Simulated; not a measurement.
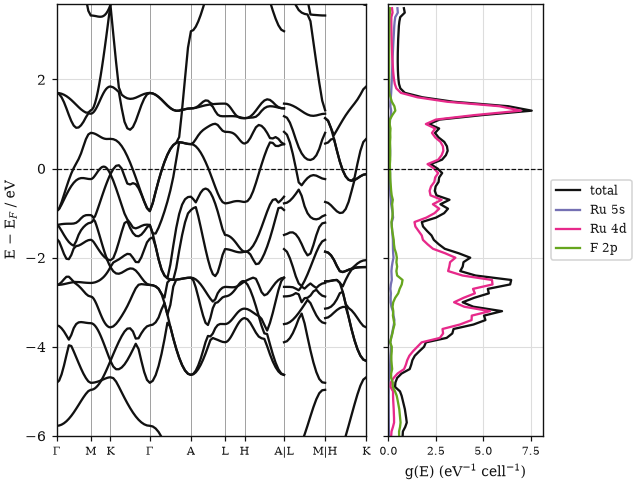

Band structure and density of states. Energies are counted from the Fermi level. The partial curves are projected on Löwdin-orthogonalised atomic shells.

System: Ru2F, space group P-3m1, 3 atoms in the cell.

Space group P-3m1 (No. 164). a = 3.922 Å, b = 3.922 Å, c = 2.816 Å, α = 90.00°, β = 90.00°, γ = 120.00°
| atom | site | symmetry | x | y | z |
| --- | --- | --- | --- | --- | --- |
| Ru | 2d | 3m. | 0.3333 | 0.6667 | 0.1898 |
| F | 1b | -3m. | 0.0000 | 0.0000 | 0.5000 |

DFT PBE, scalar-relativistic, plane waves, PAW, no spin polarisation, 12×12×16 k mesh, 420 eV cutoff, Gaussian smearing of 0.1 eV.

Question: Metal, semiconductor or insulator?

Answer: A metal: 3 bands cross the Fermi level along this path.

Question: What is the density of states at the Fermi level?

Answer: The density of states at the Fermi level is about 2.6 per eV and cell (mean within 0.25 eV), or 0.88 per atom.

The structure is an invented one, so it need not be a known or stable phase. The electron count is odd and the run has no spin polarisation, so a magnetic state may lie lower.

The PBE single point behind this (3 atoms in its input) took 45 s of wall time on one thread of Intel Xeon Platinum 8488C (Sapphire Rapids), with a peak memory of 0.59 GiB. The command was `dft run input.yaml --threads 1 --pin off --max-ram 2560MiB --backend cpu --events-out ev --progress --plain --runs-dir out`. The host was shared, and the program was a development build.
